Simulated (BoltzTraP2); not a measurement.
# AlGaAs₂: S against the chemical potential

AlGaAs₂ (space group R3m, No. 160); a = 4.008 Å and c = 19.631 Å. Bands from the unnamed code with r²SCAN, interpolated and summed by BoltzTraP2 with a constant relaxation time.

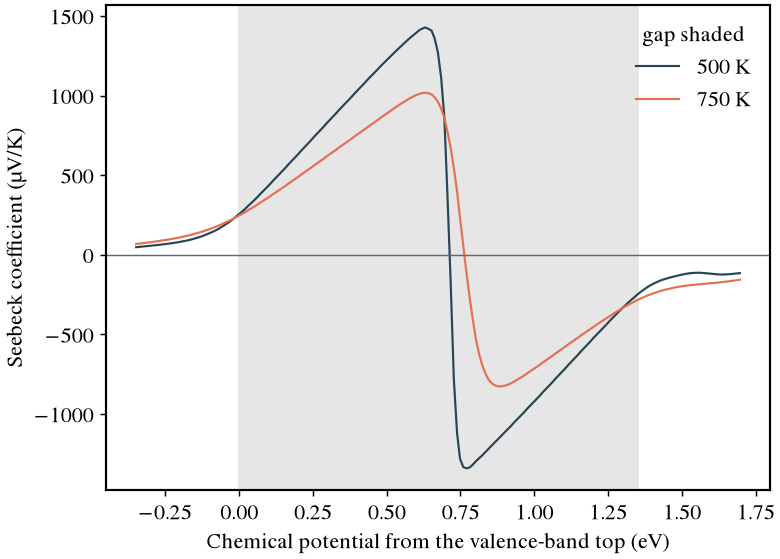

At 500 K S reaches 1428 µV/K on the hole side of the gap and −1341 µV/K on the electron side. It passes through zero at 0.71 eV, where the parts of holes and electrons cancel, close to the middle of the gap. The rule of Goldsmid and Sharp, E_g ≈ 2e|S|T at the largest |S|, gives 1.43 eV; the gap of these bands is 1.35 eV. r²SCAN tends to make gaps too small, and the peaks with them. Spin–orbit coupling is left out; it would split the bands at the edges, which can change the curves for holes most. Whether AlGaAs₂ takes this structure at room conditions isn't tested here.

Unless a measurement is named, the values are calculated.

Wall times in the study that this comes from, which may hold more runs than are used here (r2SCAN, AlGaAs2, 4 atoms), all on 2 threads of AMD EPYC 9R45 (Zen 5), shared host:

| program | run | k-mesh | cutoff | dense mesh | wall time |
| --- | --- | --- | --- | --- | --- |
| unnamed code | SCF | 9×9×9 | 500 eV | – | 7.2 s |
| unnamed code | SCF, dense-mesh levels and bands, from a saved state | 9×9×9 | 500 eV | 18×18×18 | 28 s |
| BoltzTraP2 | BoltzTraP2 interpolation and integration | – | – | 18×18×18 | 3.9 s |
